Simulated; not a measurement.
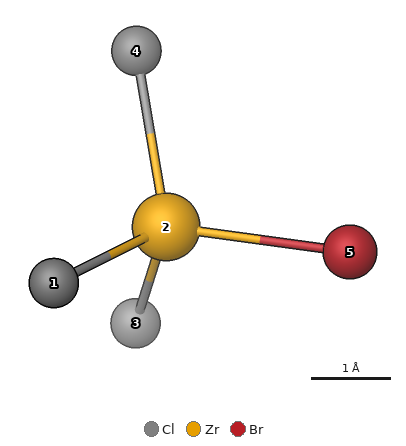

*The structure as given in the input (ball-and-stick view, seen at a tilt; atoms are numbered from 1 in the order of the input). Sticks mark near contacts.*

Bond lengths as drawn: Br–Zr 2.47 Å and Cl–Zr 2.31 Å.

Run report: ZrBrCl3, molecular dynamics (part 1 of 2)

System: ZrBrCl3, SMILES [Cl][Zr]([Cl])([Cl])[Br].
Method: RKS PBE/def2-SVP.

The geometry comes from this level: PBE0-D4/def2-TZVP. Figures and captions count atoms from 1; the log counts them from 0 in places.

Log:
```
Functional definition: PBE
  name "PBE"
  cite "Perdew, Burke & Ernzerhof, Phys. Rev. Lett. 77, 3865 (1996) doi:10.1103/PhysRevLett.77.3865"
  parent pbe
  parameter kappa = 0.804
  parameter beta = 0.06672455060314922
  exchange = pbe_x(kappa = kappa, mu = beta*pi^2/3)
  correlation = pbe_c(beta = beta)
1208 factors; their error is unknown
mean field evaluation 1: about -108857.1788 eV, gradient 1.8e1 eV
mean field evaluation 2: about -108857.2650 eV, gradient 1.6e1 eV
mean field evaluation 4: about -108857.8877 eV, gradient 2.0e0 eV
mean field evaluation 8: about -108857.8960 eV, gradient 1.7e-2 eV
mean field evaluation 16: about -108857.8046 eV, gradient 1.4e-5 eV
mean field -108857.80461488 eV, -4000.4505331268 hartree, gradient 1.4e-5 eV, S^2 0.000000; 0 other end points of the search recorded, 0 dependent functions left out
the calculation of the forces begins
reference -108857.80469479 eV, -4000.4505360634 hartree; 49, 49 occupied and 68, 68 virtual orbitals, 1208 factors
md step     0: t =     0.00 fs  T =   560.0 K  F+E_penalty+E_count = -108857.80461488 eV  E_kin = 0.361928 eV  (28 SCF iters)
these checks for a lower state are left out or cut short: starts, cluster_reference, orbital_swaps, neighbouring_geometries, increment
1208 factors; their error is unknown
mean field -108857.80587845 eV, -4000.4505795620 hartree, gradient 8.8e-5 eV, S^2 0.000000; 0 other end points of the search recorded, 0 dependent functions left out
the calculation of the forces begins
reference -108857.80595838 eV, -4000.4505824993 hartree; 49, 49 occupied and 68, 68 virtual orbitals, 1208 factors
md step     1: t =     0.50 fs  T =   532.3 K  F+E_penalty+E_count = -108857.80587845 eV  E_kin = 0.344051 eV  (26 SCF iters)
[... from here on the SCF iterations and repeated set-up lines of each step are left out, up to the last step ...]
md step     2: t =     1.00 fs  T =   509.9 K  F+E_penalty+E_count = -108857.80651880 eV  E_kin = 0.329544 eV  (26 SCF iters)
md step     3: t =     1.50 fs  T =   484.9 K  F+E_penalty+E_count = -108857.80656806 eV  E_kin = 0.313363 eV  (26 SCF iters)
md step     4: t =     2.00 fs  T =   474.1 K  F+E_penalty+E_count = -108857.80596840 eV  E_kin = 0.306414 eV  (26 SCF iters)
md step     5: t =     2.50 fs  T =   520.5 K  F+E_penalty+E_count = -108857.80467264 eV  E_kin = 0.336384 eV  (26 SCF iters)
md step     6: t =     3.00 fs  T =   495.1 K  F+E_penalty+E_count = -108857.80266917 eV  E_kin = 0.319963 eV  (26 SCF iters)
md step     7: t =     3.50 fs  T =   464.0 K  F+E_penalty+E_count = -108857.80006107 eV  E_kin = 0.299878 eV  (26 SCF iters)
md step     8: t =     4.00 fs  T =   448.1 K  F+E_penalty+E_count = -108857.79686809 eV  E_kin = 0.289608 eV  (26 SCF iters)
md step     9: t =     4.50 fs  T =   422.2 K  F+E_penalty+E_count = -108857.79320801 eV  E_kin = 0.272898 eV  (26 SCF iters)
md step    10: t =     5.00 fs  T =   420.8 K  F+E_penalty+E_count = -108857.78912896 eV  E_kin = 0.271934 eV  (26 SCF iters)
md step    11: t =     5.50 fs  T =   400.5 K  F+E_penalty+E_count = -108857.78474165 eV  E_kin = 0.258832 eV  (26 SCF iters)
md step    12: t =     6.00 fs  T =   408.9 K  F+E_penalty+E_count = -108857.78006209 eV  E_kin = 0.264297 eV  (26 SCF iters)
md step    13: t =     6.50 fs  T =   430.8 K  F+E_penalty+E_count = -108857.77500263 eV  E_kin = 0.278457 eV  (26 SCF iters)
md step    14: t =     7.00 fs  T =   386.4 K  F+E_penalty+E_count = -108857.76972559 eV  E_kin = 0.249718 eV  (26 SCF iters)
md step    15: t =     7.50 fs  T =   404.4 K  F+E_penalty+E_count = -108857.76405720 eV  E_kin = 0.261345 eV  (26 SCF iters)
md step    16: t =     8.00 fs  T =   361.8 K  F+E_penalty+E_count = -108857.75796190 eV  E_kin = 0.233821 eV  (26 SCF iters)
md step    17: t =     8.50 fs  T =   342.4 K  F+E_penalty+E_count = -108857.75166486 eV  E_kin = 0.221298 eV  (26 SCF iters)
md step    18: t =     9.00 fs  T =   330.9 K  F+E_penalty+E_count = -108857.74526569 eV  E_kin = 0.213838 eV  (27 SCF iters)
md step    19: t =     9.50 fs  T =   323.2 K  F+E_penalty+E_count = -108857.73871952 eV  E_kin = 0.208908 eV  (30 SCF iters)
md step    20: t =    10.00 fs  T =   316.5 K  F+E_penalty+E_count = -108857.73199639 eV  E_kin = 0.204549 eV  (30 SCF iters)
md step    21: t =    10.50 fs  T =   324.8 K  F+E_penalty+E_count = -108857.72519735 eV  E_kin = 0.209895 eV  (26 SCF iters)
md step    22: t =    11.00 fs  T =   340.1 K  F+E_penalty+E_count = -108857.71825398 eV  E_kin = 0.219836 eV  (30 SCF iters)
md step    23: t =    11.50 fs  T =   341.3 K  F+E_penalty+E_count = -108857.71123912 eV  E_kin = 0.220593 eV  (30 SCF iters)
md step    24: t =    12.00 fs  T =   294.9 K  F+E_penalty+E_count = -108857.70434323 eV  E_kin = 0.190589 eV  (30 SCF iters)
md step    25: t =    12.50 fs  T =   275.1 K  F+E_penalty+E_count = -108857.69777699 eV  E_kin = 0.177778 eV  (30 SCF iters)
md step    26: t =    13.00 fs  T =   306.0 K  F+E_penalty+E_count = -108857.69132775 eV  E_kin = 0.197792 eV  (30 SCF iters)
md step    27: t =    13.50 fs  T =   276.1 K  F+E_penalty+E_count = -108857.68496958 eV  E_kin = 0.178452 eV  (30 SCF iters)
md step    28: t =    14.00 fs  T =   253.5 K  F+E_penalty+E_count = -108857.67914231 eV  E_kin = 0.163868 eV  (30 SCF iters)
md step    29: t =    14.50 fs  T =   230.6 K  F+E_penalty+E_count = -108857.67392377 eV  E_kin = 0.149043 eV  (30 SCF iters)
md step    30: t =    15.00 fs  T =   228.5 K  F+E_penalty+E_count = -108857.66892065 eV  E_kin = 0.147672 eV  (30 SCF iters)
md step    31: t =    15.50 fs  T =   267.4 K  F+E_penalty+E_count = -108857.66327661 eV  E_kin = 0.172831 eV  (30 SCF iters)
md step    32: t =    16.00 fs  T =   226.1 K  F+E_penalty+E_count = -108857.65760948 eV  E_kin = 0.146113 eV  (30 SCF iters)
md step    33: t =    16.50 fs  T =   240.5 K  F+E_penalty+E_count = -108857.65221475 eV  E_kin = 0.155426 eV  (30 SCF iters)
md step    34: t =    17.00 fs  T =   243.3 K  F+E_penalty+E_count = -108857.64652513 eV  E_kin = 0.157248 eV  (30 SCF iters)
md step    35: t =    17.50 fs  T =   249.7 K  F+E_penalty+E_count = -108857.64094731 eV  E_kin = 0.161382 eV  (30 SCF iters)
md step    36: t =    18.00 fs  T =   229.4 K  F+E_penalty+E_count = -108857.63574138 eV  E_kin = 0.148268 eV  (30 SCF iters)
md step    37: t =    18.50 fs  T =   199.1 K  F+E_penalty+E_count = -108857.63143133 eV  E_kin = 0.128670 eV  (23 SCF iters)
md step    38: t =    19.00 fs  T =   206.4 K  F+E_penalty+E_count = -108857.62777071 eV  E_kin = 0.133426 eV  (23 SCF iters)
md step    39: t =    19.50 fs  T =   217.1 K  F+E_penalty+E_count = -108857.62412278 eV  E_kin = 0.140323 eV  (23 SCF iters)
md step    40: t =    20.00 fs  T =   227.0 K  F+E_penalty+E_count = -108857.62008705 eV  E_kin = 0.146681 eV  (27 SCF iters)
md step    41: t =    20.50 fs  T =   229.0 K  F+E_penalty+E_count = -108857.61591137 eV  E_kin = 0.148022 eV  (24 SCF iters)
md step    42: t =    21.00 fs  T =   195.9 K  F+E_penalty+E_count = -108857.61235023 eV  E_kin = 0.126638 eV  (24 SCF iters)
md step    43: t =    21.50 fs  T =   201.0 K  F+E_penalty+E_count = -108857.60898116 eV  E_kin = 0.129933 eV  (23 SCF iters)
md step    44: t =    22.00 fs  T =   194.1 K  F+E_penalty+E_count = -108857.60549829 eV  E_kin = 0.125423 eV  (23 SCF iters)
md step    45: t =    22.50 fs  T =   188.1 K  F+E_penalty+E_count = -108857.60215787 eV  E_kin = 0.121601 eV  (23 SCF iters)
md step    46: t =    23.00 fs  T =   195.6 K  F+E_penalty+E_count = -108857.59935981 eV  E_kin = 0.126421 eV  (23 SCF iters)
md step    47: t =    23.50 fs  T =   253.4 K  F+E_penalty+E_count = -108857.59677533 eV  E_kin = 0.163744 eV  (24 SCF iters)
md step    48: t =    24.00 fs  T =   245.3 K  F+E_penalty+E_count = -108857.59431015 eV  E_kin = 0.158561 eV  (24 SCF iters)
md step    49: t =    24.50 fs  T =   246.9 K  F+E_penalty+E_count = -108857.59187559 eV  E_kin = 0.159556 eV  (24 SCF iters)
these checks for a lower state are left out or cut short: starts, cluster_reference, orbital_swaps, neighbouring_geometries, increment
1208 factors; their error is unknown
mean field evaluation 352: about -108857.5895 eV, gradient 9.2e-6 eV
mean field -108857.58950471 eV, -4000.4426279739 hartree, gradient 9.2e-6 eV, S^2 0.000000; 0 other end points of the search recorded, 0 dependent functions left out
the calculation of the forces begins
reference -108857.58958519 eV, -4000.4426309315 hartree; 49, 49 occupied and 68, 68 virtual orbitals, 1208 factors
1208 factors; their error is unknown
mean field -108857.58950471 eV, -4000.4426279739 hartree, gradient 9.1e-6 eV, S^2 0.000000; 1 other end points of the search recorded, 0 dependent functions left out
the calculation of the forces begins
reference -108857.58958519 eV, -4000.4426309315 hartree; 49, 49 occupied and 68, 68 virtual orbitals, 1208 factors
md step    50: t =    25.00 fs  T =   236.2 K  F+E_penalty+E_count = -108857.58950471 eV  E_kin = 0.152666 eV  (28 SCF iters)
```

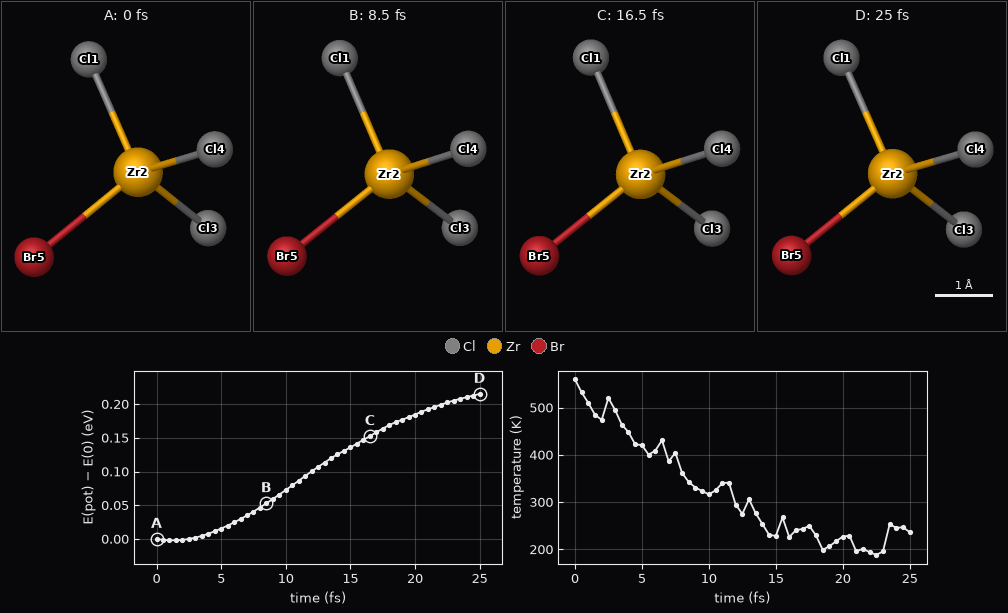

*Frames of the molecular dynamics (ball-and-stick, seen at an oblique angle) above the curves, on which the letters mark them.*

The trajectory kept here has 51 frames over 25 fs. The temperature starts at 560 K, ranges from 188 to 560 K and averages 233 K over the second half. The potential energy ends 0.215 eV above its first value. After an unweighted best fit of the last frame on the first, the root-mean-square displacement is 0.09 Å, and Cl4 has moved furthest (0.15 Å).

```
Total energy: -108857.58958519 eV, -4000.4426309315 hartree
Atom 0 at    -0.802025    -0.115088     2.238196 Å, force     0.257329     0.073497    -0.760086 eV/Å
Atom 1 at    -0.000457    -0.014789    -0.012732 Å, force    -1.085857    -2.437492     0.137292 eV/Å
Atom 2 at     2.072204    -1.150451    -0.103481 Å, force    -0.407705     0.285481    -0.005547 eV/Å
Atom 3 at    -1.610026    -1.114349    -1.549324 Å, force     1.047606     0.752082     0.994526 eV/Å
Atom 4 at     0.296644     2.270405    -0.639749 Å, force     0.188627     1.326432    -0.366185 eV/Å
Dipole moment:     0.104330     0.236013    -0.007938 e Å
```

Trajectory as extended XYZ (Å, eV, eV/Å), 51 frames, from step=0 to step=50:
```
5
Properties=species:S:1:pos:R:3:forces:R:3 step=0 time_fs=0.0 energy=-108857.80462 temperature=560.0
Cl   -0.8029   -0.1397    2.1659   -0.1277  -0.0115   0.3422
Zr    0.0060   -0.0434   -0.0003    0.0148   0.1059  -0.0296
Cl    2.0264   -1.1663   -0.1175    0.3207  -0.1740  -0.0195
Cl   -1.5128   -1.0412   -1.4336   -0.2403  -0.1542  -0.2281
Br    0.3333    2.3170   -0.6560    0.0324   0.2339  -0.0650
5
Properties=species:S:1:pos:R:3:forces:R:3 step=1 time_fs=0.5 energy=-108857.80588 temperature=532.3
Cl   -0.8028   -0.1397    2.1684   -0.1042  -0.0068   0.2815
Zr    0.0077   -0.0418   -0.0015   -0.0761   0.0304   0.0077
Cl    2.0265   -1.1655   -0.1163    0.3346  -0.1775  -0.0222
Cl   -1.5140   -1.0430   -1.4359   -0.1954  -0.1244  -0.1888
Br    0.3315    2.3158   -0.6553    0.0411   0.2783  -0.0782
5
Properties=species:S:1:pos:R:3:forces:R:3 step=2 time_fs=1.0 energy=-108857.80652 temperature=509.9
Cl   -0.8028   -0.1397    2.1707   -0.0813  -0.0022   0.2223
Zr    0.0092   -0.0401   -0.0027   -0.1609  -0.0465   0.0440
Cl    2.0269   -1.1647   -0.1152    0.3443  -0.1788  -0.0246
Cl   -1.5152   -1.0449   -1.4384   -0.1514  -0.0949  -0.1504
Br    0.3298    2.3146   -0.6546    0.0493   0.3225  -0.0913
5
Properties=species:S:1:pos:R:3:forces:R:3 step=3 time_fs=1.5 energy=-108857.80657 temperature=484.9
Cl   -0.8029   -0.1399    2.1729   -0.0587   0.0026   0.1637
Zr    0.0106   -0.0386   -0.0040   -0.2383  -0.1246   0.0816
Cl    2.0276   -1.1639   -0.1141    0.3492  -0.1779  -0.0268
Cl   -1.5167   -1.0464   -1.4407   -0.1094  -0.0669  -0.1141
Br    0.3282    2.3134   -0.6539    0.0572   0.3668  -0.1044
5
Properties=species:S:1:pos:R:3:forces:R:3 step=4 time_fs=2.0 energy=-108857.80597 temperature=474.1
Cl   -0.8030   -0.1400    2.1752   -0.0357   0.0074   0.1038
Zr    0.0120   -0.0371   -0.0054   -0.3111  -0.2007   0.1247
Cl    2.0284   -1.1630   -0.1131    0.3530  -0.1766  -0.0292
Cl   -1.5182   -1.0477   -1.4429   -0.0712  -0.0415  -0.0816
Br    0.3268    2.3121   -0.6532    0.0650   0.4113  -0.1177
5
Properties=species:S:1:pos:R:3:forces:R:3 step=5 time_fs=2.5 energy=-108857.80467 temperature=520.5
Cl   -0.8034   -0.1400    2.1776   -0.0119   0.0122   0.0420
Zr    0.0134   -0.0355   -0.0069   -0.3858  -0.2777   0.1701
Cl    2.0291   -1.1621   -0.1121    0.3576  -0.1758  -0.0316
Cl   -1.5199   -1.0488   -1.4453   -0.0328  -0.0160  -0.0492
Br    0.3254    2.3109   -0.6523    0.0730   0.4574  -0.1313
5
Properties=species:S:1:pos:R:3:forces:R:3 step=6 time_fs=3.0 energy=-108857.80267 temperature=495.1
Cl   -0.8039   -0.1400    2.1801    0.0122   0.0171  -0.0204
Zr    0.0147   -0.0340   -0.0083   -0.4628  -0.3536   0.2160
Cl    2.0296   -1.1611   -0.1111    0.3639  -0.1761  -0.0342
Cl   -1.5218   -1.0497   -1.4476    0.0059   0.0095  -0.0167
Br    0.3239    2.3096   -0.6515    0.0809   0.5031  -0.1448
5
Properties=species:S:1:pos:R:3:forces:R:3 step=7 time_fs=3.5 energy=-108857.80006 temperature=464.0
Cl   -0.8045   -0.1400    2.1825    0.0346   0.0220  -0.0785
Zr    0.0158   -0.0324   -0.0097   -0.5345  -0.4309   0.2584
Cl    2.0301   -1.1601   -0.1100    0.3679  -0.1751  -0.0365
Cl   -1.5238   -1.0508   -1.4498    0.0434   0.0344   0.0148
Br    0.3225    2.3084   -0.6507    0.0887   0.5496  -0.1583
5
Properties=species:S:1:pos:R:3:forces:R:3 step=8 time_fs=4.0 energy=-108857.79687 temperature=448.1
Cl   -0.8048   -0.1401    2.1846    0.0540   0.0267  -0.1292
Zr    0.0168   -0.0308   -0.0110   -0.6011  -0.5098   0.2945
Cl    2.0306   -1.1591   -0.1088    0.3708  -0.1737  -0.0387
Cl   -1.5259   -1.0518   -1.4520    0.0798   0.0587   0.0455
Br    0.3211    2.3071   -0.6499    0.0964   0.5981  -0.1722
5
Properties=species:S:1:pos:R:3:forces:R:3 step=9 time_fs=4.5 energy=-108857.79321 temperature=422.2
Cl   -0.8051   -0.1401    2.1866    0.0719   0.0313  -0.1762
Zr    0.0176   -0.0293   -0.0122   -0.6635  -0.5878   0.3285
Cl    2.0311   -1.1579   -0.1077    0.3731  -0.1721  -0.0409
Cl   -1.5281   -1.0529   -1.4539    0.1146   0.0821   0.0746
Br    0.3198    2.3057   -0.6492    0.1039   0.6466  -0.1860
5
Properties=species:S:1:pos:R:3:forces:R:3 step=10 time_fs=5.0 energy=-108857.78913 temperature=420.8
Cl   -0.8054   -0.1400    2.1884    0.0885   0.0357  -0.2195
Zr    0.0182   -0.0277   -0.0134   -0.7233  -0.6685   0.3561
Cl    2.0315   -1.1569   -0.1067    0.3726  -0.1690  -0.0426
Cl   -1.5305   -1.0543   -1.4560    0.1511   0.1070   0.1056
Br    0.3186    2.3044   -0.6485    0.1111   0.6948  -0.1996
5
Properties=species:S:1:pos:R:3:forces:R:3 step=11 time_fs=5.5 energy=-108857.78474 temperature=400.5
Cl   -0.8059   -0.1398    2.1900    0.1030   0.0398  -0.2570
Zr    0.0187   -0.0261   -0.0145   -0.7789  -0.7520   0.3745
Cl    2.0320   -1.1560   -0.1060    0.3683  -0.1636  -0.0436
Cl   -1.5329   -1.0558   -1.4585    0.1894   0.1335   0.1390
Br    0.3175    2.3031   -0.6479    0.1182   0.7423  -0.2128
5
Properties=species:S:1:pos:R:3:forces:R:3 step=12 time_fs=6.0 energy=-108857.78006 temperature=408.9
Cl   -0.8065   -0.1397    2.1913    0.1165   0.0438  -0.2914
Zr    0.0192   -0.0245   -0.0154   -0.8319  -0.8362   0.3861
Cl    2.0326   -1.1553   -0.1055    0.3606  -0.1564  -0.0442
Cl   -1.5355   -1.0574   -1.4611    0.2300   0.1616   0.1745
Br    0.3163    2.3019   -0.6474    0.1248   0.7872  -0.2250
5
Properties=species:S:1:pos:R:3:forces:R:3 step=13 time_fs=6.5 energy=-108857.77500 temperature=430.8
Cl   -0.8072   -0.1396    2.1927    0.1303   0.0479  -0.3252
Zr    0.0197   -0.0229   -0.0162   -0.8840  -0.9207   0.3934
Cl    2.0334   -1.1545   -0.1054    0.3496  -0.1475  -0.0444
Cl   -1.5385   -1.0590   -1.4636    0.2732   0.1913   0.2125
Br    0.3151    2.3010   -0.6469    0.1308   0.8289  -0.2362
5
Properties=species:S:1:pos:R:3:forces:R:3 step=14 time_fs=7.0 energy=-108857.76973 temperature=386.4
Cl   -0.8081   -0.1394    2.1941    0.1444   0.0517  -0.3595
Zr    0.0201   -0.0214   -0.0170   -0.9323  -1.0009   0.4017
Cl    2.0344   -1.1536   -0.1054    0.3366  -0.1378  -0.0445
Cl   -1.5418   -1.0607   -1.4659    0.3151   0.2202   0.2487
Br    0.3140    2.3002   -0.6464    0.1362   0.8668  -0.2465
5
Properties=species:S:1:pos:R:3:forces:R:3 step=15 time_fs=7.5 energy=-108857.76406 temperature=404.4
Cl   -0.8092   -0.1390    2.1955    0.1583   0.0557  -0.3937
Zr    0.0204   -0.0199   -0.0178   -0.9802  -1.0774   0.4119
Cl    2.0352   -1.1526   -0.1051    0.3258  -0.1294  -0.0446
Cl   -1.5449   -1.0627   -1.4681    0.3549   0.2478   0.2830
Br    0.3131    2.2994   -0.6462    0.1412   0.9034  -0.2565
5
Properties=species:S:1:pos:R:3:forces:R:3 step=16 time_fs=8.0 energy=-108857.75796 temperature=361.8
Cl   -0.8102   -0.1389    2.1968    0.1714   0.0596  -0.4263
Zr    0.0205   -0.0184   -0.0188   -1.0248  -1.1547   0.4241
Cl    2.0358   -1.1516   -0.1049    0.3155  -0.1213  -0.0449
Cl   -1.5478   -1.0648   -1.4702    0.3915   0.2738   0.3145
Br    0.3121    2.2986   -0.6459    0.1465   0.9426  -0.2673
5
Properties=species:S:1:pos:R:3:forces:R:3 step=17 time_fs=8.5 energy=-108857.75167 temperature=342.4
Cl   -0.8109   -0.1388    2.1982    0.1840   0.0635  -0.4585
Zr    0.0206   -0.0170   -0.0197   -1.0650  -1.2302   0.4391
Cl    2.0363   -1.1508   -0.1048    0.3048  -0.1129  -0.0453
Cl   -1.5505   -1.0667   -1.4722    0.4246   0.2975   0.3429
Br    0.3110    2.2976   -0.6457    0.1517   0.9821  -0.2781
```

Cost: a run of the calculation behind this (5 atoms in its input) took 82 s (wall time) on 4 threads of Arm Neoverse V1. Command: `dft run in.yaml --threads 4 --pin off --events-out ev --progress --plain --max-ram 10444MiB`. The host was shared with other jobs. The program was a development build.
